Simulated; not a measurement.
## Run report: C₂H₇O (charge +1), single-point calculation

The run: single-point calculation of C₂H₇O, charge +1. Method and program: RKS PBE0-D4/def2-TZVPP.

The geometry comes from this level: PBE0-D4/def2-TZVP.

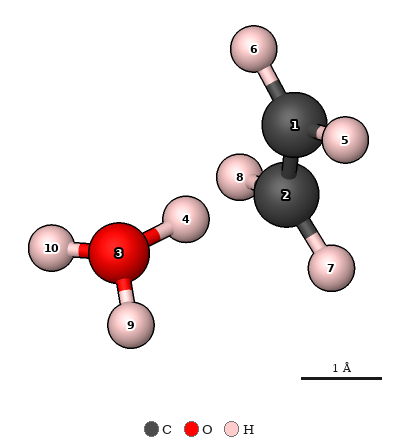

The structure (ball-and-stick view, seen at a tilt; atoms are numbered from 1 in the order of the input). Bond lengths as drawn: C–C 1.34 Å, C–H 1.09 Å and H–O 0.97 to 1.09 Å.

Input:
```yaml
crystal:
  periodic: [false, false, false]
  atoms:
    - {symbol: C, position_ang: [-0.507400, 0.673108, -0.581181]}
    - {symbol: C, position_ang: [-0.802931, -0.627702, -0.469748]}
    - {symbol: O, position_ang: [1.253455, -0.210189, 1.474187]}
    - {symbol: H, position_ang: [0.494795, -0.169391, 0.694178]}
    - {symbol: H, position_ang: [0.242180, 1.027863, -1.282598]}
    - {symbol: H, position_ang: [-1.039361, 1.428146, -0.009685]}
    - {symbol: H, position_ang: [-0.315681, -1.374770, -1.089926]}
    - {symbol: H, position_ang: [-1.598370, -0.974120, 0.184041]}
    - {symbol: H, position_ang: [2.024818, -0.757102, 1.249990]}
    - {symbol: H, position_ang: [0.908298, -0.442428, 2.352439]}
basis:
  gaussian: {orbitals: def2-TZVPP}
total_charge: 1
hamiltonian: {xc: pbe0, dispersion: d4}
output: {orbitals: {seedname: orbitals}}
```

Run on 2 threads of Arm Neoverse V2, 23 GiB of memory available, shared host.

Run as:
```bash
dft run in.yaml --threads 2 --pin off --events-out ev --progress --plain --max-ram 4352MiB
```

Output:
```
Functional definition: PBE0
  name "PBE0"
  cite "Adamo & Barone, J. Chem. Phys. 110, 6158 (1999) doi:10.1063/1.478522"
  cite "Perdew, Burke & Ernzerhof, Phys. Rev. Lett. 77, 3865 (1996) doi:10.1103/PhysRevLett.77.3865"
  parent pbe
  parameter a = 0.25
  parameter kappa = 0.804
  parameter beta = 0.06672455060314922
  exchange = (1 - a)*pbe_x(kappa = kappa, mu = beta*pi^2/3) + a*exact_x
  correlation = pbe_c(beta = beta)
924 factors; their error is unknown
mean field evaluation 1: about -4210.1018 eV, gradient 8.5e1 eV
mean field evaluation 2: about -4205.7627 eV, gradient 9.6e1 eV
mean field evaluation 4: about -4223.3798 eV, gradient 4.9e0 eV
mean field evaluation 8: about -4223.4311 eV, gradient 2.1e-1 eV
mean field evaluation 16: about -4223.4307 eV, gradient 3.0e-5 eV
mean field -4223.43071074 eV, -155.2082158756 hartree, gradient 3.0e-5 eV, S^2 0.000000; 0 other end points of the search recorded, 0 dependent functions left out
reference -4223.43073669 eV, -155.2082168292 hartree; 13, 13 occupied and 178, 178 virtual orbitals, 924 factors
Total energy: -4223.50543798 eV, -155.2109620510 hartree
```

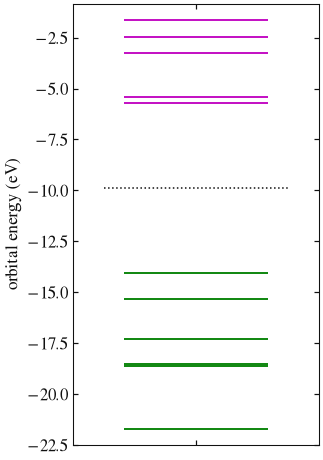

Orbital energies near the frontier; the dotted line parts filled from empty levels, and levels within 0.02 eV of each other stand side by side. Highest filled −14.05 eV, lowest empty −5.72 eV, 8.33 eV apart.

Key numbers:

| quantity | value |
| --- | --- |
| outcome | converged |
| total energy | −4223.5054 eV |
| mean-field energy | −4223.4307 eV |
| dispersion energy | −0.0747 eV |
| SCF solution under orbital rotations | stable |
| HOMO | −14.05 eV |
| LUMO | −5.72 eV |
| wall time | 1.9 s (CPU time 3.6 s) |
| peak memory | 0.33 GiB |
